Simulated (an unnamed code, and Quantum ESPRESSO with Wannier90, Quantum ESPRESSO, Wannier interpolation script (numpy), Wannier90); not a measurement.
# Fe in the unnamed code and in Quantum ESPRESSO with Wannier90

Aim: run one cell of Fe through two programs and see how far the Hall conductivities agree.

Program: unnamed code, and Quantum ESPRESSO with Wannier90. Level of theory: PBE, plane waves, spinors with spin–orbit coupling; Wannier interpolation. Results are calculated unless marked as measured.

**What experiment says.** Anomalous Hall conductivity: 1032 S/cm (counted along the magnetisation); bulk iron, as quoted in X. Wang, D. Vanderbilt, J. R. Yates and I. Souza, arXiv:0708.0858 (2007), Table II.

This is a report of a sequence of runs, with most program output left out.

### 1. The structure

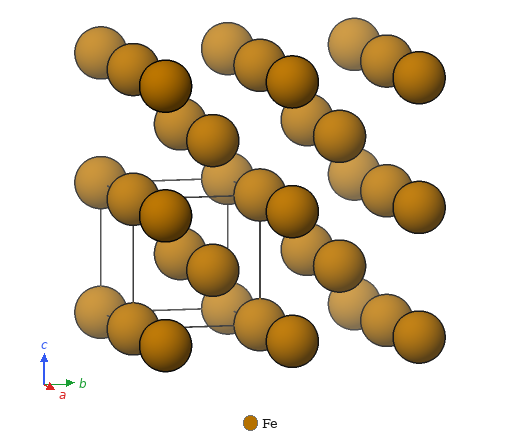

The cell as given, slightly off an axis (iron orange). 2×2×2 cells are drawn. This picture shows the conventional cell, with its axes. Some periodic images of atoms are drawn too.

The cell is taken from the Crystallography Open Database. 

### 2. SCF on spinors, the unnamed code

Without spin–orbit coupling the anomalous Hall conductivity of a collinear magnet vanishes, so the run uses two-component states. It also sets the energy scale for the windows of the Wannier step. With the coupling on, the direction of the moments lowers the symmetry and decides which components may be finite. A path through the zone is solved too, as a test for the model.

Starting order: parallel moments, majority spin along (0.58, 0.58, 0.58).

input.yaml reads:

```yaml
crystal:
  lattice:
    - [-1.4201633333, 1.4201633333, 1.4201633333]
    - [1.4201633333, -1.4201633333, 1.4201633333]
    - [1.4201633333, 1.4201633333, -1.4201633333]
  atoms:
    - { symbol: Fe, position: [0.0, 0.0, 0.0], spin: 2.8, spin_axis: [0.57735027, 0.57735027, 0.57735027] }
kpoints:
  mp_grid: { grid: [10, 10, 10] }
  band_path:
    path:
      - [0.0, 0.0, 0.0]
      - [0.5, -0.5, 0.5]
      - [0.0, 0.0, 0.5]
      - [0.0, 0.0, 0.0]
      - [0.25, 0.25, 0.25]
      - [0.5, -0.5, 0.5]
    npoints: 15
scf:
  occupations: { method: fermi_dirac, width: 0.05 }
  n_extra_bands: 12
  max_iter: 120
hamiltonian:
  xc: pbe
  pseudopotentials: { kind: nc_fr }
magnetization:
  noncollinear: true
  spin_orbit: true
basis:
  ecutwfc: 980.0
output:
  write_bands: true
  eigenvalues: true
checkpoint:
  write: ck
```

Launch:

```bash
$ dft run input.yaml --threads 4 --pin off --max-ram 8192MiB --backend cpu --events-out ev --progress --plain --runs-dir out
```

The job ended after 24 s (4 threads of Arm Neoverse N1, shared host; peak memory 0.45 GiB).

Numbers from this step:

| Quantity | Value |
| --- | --- |
| Fermi energy | 18.33 eV |
| magnetization | 2.173 μB |

The run ends ferromagnetic, in the typed pattern.

The cutoff lies under the one recommended for these potentials, to save time; total energies need not be converged at it.

### 3. Overlaps and projections

The dense sums are done on a tight-binding model made from this coarse mesh. The frozen window covers the Fermi energy, where the model has to be best; the outer window reaches high to give the trial orbitals states to project on.

Trial orbitals: Fe 4s, Fe 4p and Fe 3d (18 spinor functions). The windows are counted from the Fermi energy of the run before: outer to 48.0 eV above it, frozen to 3.0 eV.

input.yaml, the sections that differ from step 2:

```yaml
kpoints:
  mp_grid: { grid: [10, 10, 10] }
checkpoint:
  read: ck
  post_process_only: true
output:
  wannier:
    kmesh: [7, 7, 7]
    projections:
      - { species: Fe, l: s, shell: 4 }
      - { species: Fe, l: p, shell: 4 }
      - { species: Fe, l: d, shell: 3 }
    seedname: w
    disentanglement:
      window: [9.82, 66.33]
      frozen_window: [9.82, 21.33]
      conv_tol: 1.0e-07
      mix: 0.5
    minimise: true
    conv_tol: 1.0e-05
    max_iter: 1500
    write_tb: true
    ahc: { kmesh: [21, 21, 21], sigma_tolerance_s_per_cm: 10.0 }
# crystal, scf, hamiltonian, magnetization, basis: as in step 2
```

The job ended after 92 s (4 threads; peak memory 1.1 GiB).

This step gave:

```yaml
gauge_invariant_spread: 10.40 Å²
total_spread: 12.84 Å²
line_searches_of_the_spread: 41
subspace_iterations: 76
mean_miss_of_frozen_states_between_mesh_points: 0.004577 eV
```

The run warns that some states missed the solver's threshold; the test on the path below shows whether that reached the model.

### 4. Berry-phase sums

Now the model is summed over the zone. Several meshes show the convergence; the finer ones use the symmetry of the state to skip equivalent points.

A script picks the subspace from the projections, lowers the spread by a short descent, and takes spin and orbital operators from the orthonormalised projections. Pairs of states closer than 0.02 eV are damped in the spin and orbital sums (the key broadening serves the optics alone). Meshes are rounded to multiples of the Wannier mesh, and the results are averaged over the point group, which imposes its zeros and equalities. The tops of the windows are set anew from the energies on the Wannier mesh. The key l_leaves_out drops the listed p shells from the orbital operator. Vectors are given as (σ_yz, σ_zx, σ_xy). The axis is that of the majority spin, which the programs print as a positive magnetization (up less down electrons); the magnetic moment of electrons points against their spin, so papers that count along it give the other sign.

berry.in reads:

```
seed = w
model = projections
fermi_energy = 18.33123
temperature = 300
threads = 4
electrons = 8
moments = 1.252 1.252 1.252
meshes = 49 49 49  105 105 105  154 154 154
reduce_mesh = true
outer_window = 9.82 64.55
frozen_window = 9.82 21.33
subspace_iterations = 15
spread_steps = 150
start = atomic
l_leaves_out = 2  # p shells of the metals
broadening = 0.1
plane = -0.0 -0.5 -0.5  0 1 0  0 0 1
plane_points = 61
node_window = 0.2
node_mesh = 14
tight_binding_limit = true
bands_file = bands.tsv
path = 0 0 0  0.5 -0.5 0.5  0 -0 0.5  0 0 0  0.25 0.25 0.25  0.5 -0.5 0.5
check_window = 1.5
```

Launch:

```bash
$ python berry.py berry.in
```

Elapsed: 3.5 min, on 4 threads; peak memory 0.63 GiB.

The model follows the run's bands within 1.5 eV of the Fermi energy to 6.1 meV r.m.s. and 25 meV at worst, inside the 50 and 400 meV that were set as limits.

On the meshes from coarse to fine the Hall conductivity along the spin axis at 300 K reads -861, -843 and -847 S/cm. The last step changes it by under 1 %, so at the Fermi energy the sum has settled for this model.

T = 300 K, mesh [154, 154, 154]. Table of anomalous Hall conductivity, yz = zx = xy by shift of the Fermi energy, zero at the neutral filling:

| shift of the Fermi energy (eV) | anomalous Hall conductivity, yz = zx = xy (S/cm) |
| --- | --- |
| -1.50 | 414 |
| -1.25 | -301 |
| -1.00 | -490 |
| -0.75 | 221 |
| -0.50 | 56.8 |
| -0.25 | -440 |
| 0.00 | -489 |
| 0.25 | -532 |
| 0.50 | -256 |
| 0.75 | -224 |
| 1.00 | -205 |
| 1.25 | -226 |
| 1.50 | -278 |

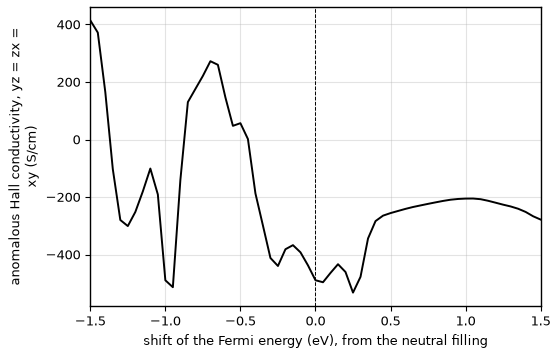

Anomalous Hall conductivity, yz = zx = xy against shift of the Fermi energy.

### 5. Self-consistent run, Quantum ESPRESSO

The second program starts from the same cell and the same pattern of moments (typed as fractions of the valence charge, somewhat larger).

Starting order: parallel moments, majority spin along (0.58, 0.58, 0.58).

scf.in reads:

```
&control
  calculation = 'scf', prefix = 'w', outdir = './tmp', pseudo_dir = './pseudo'
/
&system
  ibrav = 0, nat = 1, ntyp = 1
  ecutwfc = 77
  occupations = 'smearing', smearing = 'fd', degauss = 0.003675
  nbnd = 29
  noncolin = .true., lspinorb = .true.
  starting_magnetization(1) = 0.262, angle1(1) = 54.7356, angle2(1) = 45.0000
/
&electrons
  conv_thr = 1e-09, mixing_beta = 0.4, mixing_mode = 'plain', electron_maxstep = 100
/
CELL_PARAMETERS angstrom
 -1.42016333 1.42016333 1.42016333
 1.42016333 -1.42016333 1.42016333
 1.42016333 1.42016333 -1.42016333
ATOMIC_SPECIES
 Fe 1.0 Fe.upf
ATOMIC_POSITIONS crystal
 Fe 0.00000000 0.00000000 0.00000000
K_POINTS automatic
 10 10 10 0 0 0
```

Launch:

```bash
$ OMP_NUM_THREADS=1 mpirun -n 4 pw.x -nk 4 -in scf.in > scf.out
```

Read from the output:

| Quantity | Value |
| --- | --- |
| Fermi energy | 18.34 eV |
| magnetization | 1.25, 1.25, 1.25 μB |
| absolute magnetization | 2.33 μB |

The run ends ferromagnetic, in the typed pattern.

### 6. Non-self-consistent run

This interface needs every point of a uniform mesh, without symmetry, and many empty states for the outer window.

nscf.in reads:

```
&control
  calculation = 'nscf', prefix = 'w', outdir = './tmp', pseudo_dir = './pseudo', verbosity = 'low'
/
&system
  ibrav = 0, nat = 1, ntyp = 1
  ecutwfc = 77
  occupations = 'smearing', smearing = 'fd', degauss = 0.003675
  nbnd = 46
  noncolin = .true., lspinorb = .true.
  starting_magnetization(1) = 0.262, angle1(1) = 54.7356, angle2(1) = 45.0000
  nosym = .true., noinv = .true.
/
&electrons
  conv_thr = 1e-09, mixing_beta = 0.4, mixing_mode = 'plain', electron_maxstep = 100, diago_full_acc = .true.
/
CELL_PARAMETERS angstrom
 -1.42016333 1.42016333 1.42016333
 1.42016333 -1.42016333 1.42016333
 1.42016333 1.42016333 -1.42016333
ATOMIC_SPECIES
 Fe 1.0 Fe.upf
ATOMIC_POSITIONS crystal
 Fe 0.00000000 0.00000000 0.00000000
K_POINTS crystal
343
 0.0000000000 0.0000000000 0.0000000000 0.00291545
 0.0000000000 0.0000000000 0.1428571429 0.00291545
 0.0000000000 0.0000000000 0.2857142857 0.00291545
 ... (the rest of the uniform mesh)
```

Launch:

```bash
$ OMP_NUM_THREADS=1 mpirun -n 4 pw.x -nk 4 -in nscf.in > nscf.out
```

### 7. The interface to Wannier90

Overlaps between neighbouring points give spreads and the position operator; the spin matrices serve the spin current.

pw2wan.in reads:

```
&inputpp
  outdir = './tmp', prefix = 'w', seedname = 'w'
  write_mmn = .true., write_amn = .true., write_spn = .true., spn_formatted = .true., write_uHu = .true.
/
```

Launch:

```bash
$ OMP_NUM_THREADS=1 mpirun -n 4 pw2wannier90.x -in pw2wan.in > pw2wannier90.out
```

### 8. Wannier90

The subspace is chosen for smoothness across the zone with the frozen states kept; with no localisation steps the functions are the projections of the trial orbitals on that subspace.

w.win reads:

```
num_wann = 18
num_bands = 38
exclude_bands = 1-8
dis_win_max = 70.02
dis_froz_max = 21.34
dis_num_iter = 100
dis_conv_tol = 1e-7
dis_mix_ratio = 0.8
num_iter = 0
conv_tol = 1e-6
conv_window = 4
num_print_cycles = 50
guiding_centres = true
spinors = true
spn_formatted = true
write_u_matrices = true
begin projections
f=0.000000,0.000000,0.000000:s;p;d
end projections
begin unit_cell_cart
ang
 -1.42016333 1.42016333 1.42016333
 1.42016333 -1.42016333 1.42016333
 1.42016333 1.42016333 -1.42016333
end unit_cell_cart
begin atoms_frac
Fe 0.00000000 0.00000000 0.00000000
end atoms_frac
mp_grid = 7 7 7
begin kpoints
 0.0000000000 0.0000000000 0.0000000000
 0.0000000000 0.0000000000 0.1428571429
 0.0000000000 0.0000000000 0.2857142857
 ... (the rest of the uniform mesh)
end kpoints
```

Launch:

```bash
$ OMP_NUM_THREADS=1 mpirun -n 4 wannier90.x w > wannier90.out
```

Numbers from this step:

```
gauge-invariant spread : 9.916 Å²
diagonal spread        : 9.80e-6 Å²
off-diagonal spread    : 8.185 Å²
total spread           : 18.10 Å²
```

Interpolated by postw90 (geninterp) along a path through the zone, the model misses the run's bands near the Fermi energy by 7.1 meV r.m.s. (55 meV at most).

### 9. Interpolation on dense meshes

The same sums are made on Wannier90's model.

A script takes Wannier90's subspace and gauge as they are, with no iterations of its own, and reads the exact spin matrices. Pairs of states closer than 0.02 eV are damped in the spin and orbital sums (the key broadening serves the optics alone). Meshes are rounded to multiples of the Wannier mesh, and the results are averaged over the point group, which imposes its zeros and equalities. The key l_leaves_out drops the listed p shells from the orbital operator. Vectors are given as (σ_yz, σ_zx, σ_xy). The axis is that of the majority spin, which the programs print as a positive magnetization (up less down electrons); the magnetic moment of electrons points against their spin, so papers that count along it give the other sign.

berry.in reads:

```
seed = w
model = wannier90
reduce_mesh = true
fermi_energy = 18.33790
temperature = 300
threads = 4
electrons = 8
moments = 1.294 1.294 1.294
meshes = 49 49 49  105 105 105  154 154 154
outer_window = 9.77 70.02
frozen_window = 9.77 21.34
l_leaves_out = 2  # p shells of the metals
broadening = 0.05
plane = -0.5 -0.5 -0.0  1 0 0  0 1 0
plane_points = 61
node_window = 0.2
node_mesh = 14
```

Launch:

```bash
$ python berry.py berry.in
```

Wall time 3.1 min (4 threads); peak memory 0.49 GiB; 11 min of CPU time.

The model follows the run's bands within 1.5 eV of the Fermi energy to 7.1 meV r.m.s. and 55 meV at worst, inside the 50 and 400 meV that were set as limits.

On the meshes from coarse to fine the Hall conductivity along the spin axis at 300 K reads -810, -820 and -826 S/cm. The last step changes it by under 1 %, so at the Fermi energy the sum has settled for this model.

### 10. Side by side

Potentials: norm-conserving in the unnamed code, norm-conserving in Quantum ESPRESSO (the same PseudoDojo files). Cutoffs 980 and 1047.6 eV, self-consistent meshes 10×10×10 and 10×10×10, smearing 0.05 and 0.05 eV.

| quantity | unnamed code | Quantum ESPRESSO |
| --- | --- | --- |
| Hall conductivity along the spin axis (S/cm) | -847 | -826 |
| miss along the path near the Fermi energy, r.m.s. (eV) | 0.006071 | 0.0071 |

The runs together, line yz. Anomalous Hall conductivity, yz against shift of the Fermi energy, zero at the neutral filling:

| shift of the Fermi energy (eV) | unnamed code (S/cm) | Quantum ESPRESSO (S/cm) |
| --- | --- | --- |
| -1.4 | 165 | 128 |
| -1.2 | -252 | -244 |
| -1.0 | -490 | -433 |
| -0.8 | 176 | 215 |
| -0.6 | 147 | 130 |
| -0.4 | -187 | -251 |
| -0.2 | -382 | -365 |
| 0.0 | -489 | -477 |
| 0.2 | -461 | -447 |
| 0.4 | -284 | -288 |
| 0.6 | -241 | -239 |
| 0.8 | -218 | -216 |
| 1.0 | -205 | -204 |
| 1.2 | -220 | -220 |
| 1.4 | -252 | -256 |

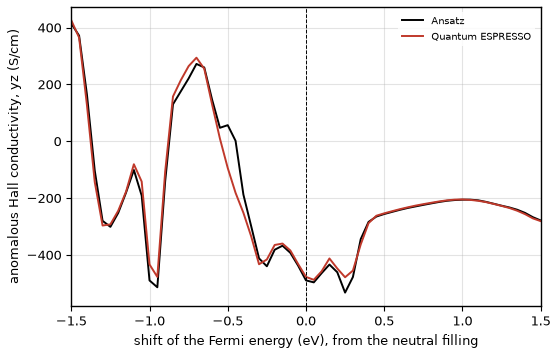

Anomalous Hall conductivity, yz, plotted against shift of the Fermi energy.

### 11. By hand

The volume an atom is 11.46 Å³, and its cube root, d = 2.25 Å, serves as a length scale. One conductance quantum over that length gives (e²/h)/d = 3.874×10⁻⁵ S / 2.25×10⁻⁸ cm = 1722 S/cm. The computed -826 S/cm is -0.48 of that. For a sample with a resistivity of 50 μΩ cm (σ = 2×10⁴ S/cm, a value assumed for the example) the Hall angle would be -826/20000 = -4.1 %.

### 12. What came out

| Property | Result |
| --- | --- |
| Hall conductivity along the spin axis, the unnamed code | -847 S/cm |
| Hall conductivity along the spin axis, Quantum ESPRESSO | -826 S/cm |

**Reading.** The Hall conductivities, -847 and -826, differ by 2.5 % of the larger. A shift of the Fermi energy by ±0.1 eV moves the largest component of the unnamed-code model between -496 and -392 S/cm. Leaving out the off-diagonal position elements (the tight-binding limit) moves the Hall vector by 0.54 %. Over the scan the two curves (yz) lie furthest apart at a shift of -0.45 eV (1.7 against -181), which is 34 % of the larger curve's peak. Both models are summed by one script on like meshes, so this tests the states and the Wannier functions, not the sum. The spin operators differ too: projected for the unnamed code, exact for Quantum ESPRESSO. postw90, at 0 K, on coarse meshes and at the typed Fermi energy, gives a Hall vector of (-409, -409, -409) S/cm on 35×35×35; sums at 0 K on such meshes scatter, so these are rough checks. The self-consistent runs give net moments of 2.17 and 2.17 μB a cell. No headline spin Hall value is taken, since the listed components don't have their spin along these moments. Only the intrinsic part is computed; wherever there are carriers, scattering adds side-jump and skew parts of either sign. The typed magnetic state was kept.

Computed beside measured (counted along the magnetisation):

| run | computed (S/cm) | measured | ratio |
| --- | --- | --- | --- |
| unnamed code | 847 | 1032 | 0.82 |
| Quantum ESPRESSO | 826 | 1032 | 0.80 |

**Verdict.** The last run gives 0.80 of the measured value, fair agreement. The cited paper computes 753 S/cm itself, close to the value here, so the miss is not peculiar to this run. The direction of the moments in the measurement isn't matched here. Measured values hold side-jump and skew-scattering parts, disorder and temperature, and differ between samples; the intrinsic part is sensitive to where the functional puts states near the Fermi energy.

[Logs and program files are shortened in this print: banners, set-up blocks, solver, clock and traceback lines can be left out without a mark of their own.]

[Logs are printed without paths, hosts, clocks, repeated set-up lines and the standing remarks that a program may print on its own settings, such as how far it seeks lower states.]

[Hosts, paths, dates, database ids (printed as entryN), source tags and the programs' standing remarks are cut or masked in the printed files.]

[Where a cell is said to come from a database of computed structures, the database is the Materials Project.]

[Lattice constants of own cells that a recipe calls measured were typed without a cited source.]

[This study's Quantum ESPRESSO runs used version 7.5.]
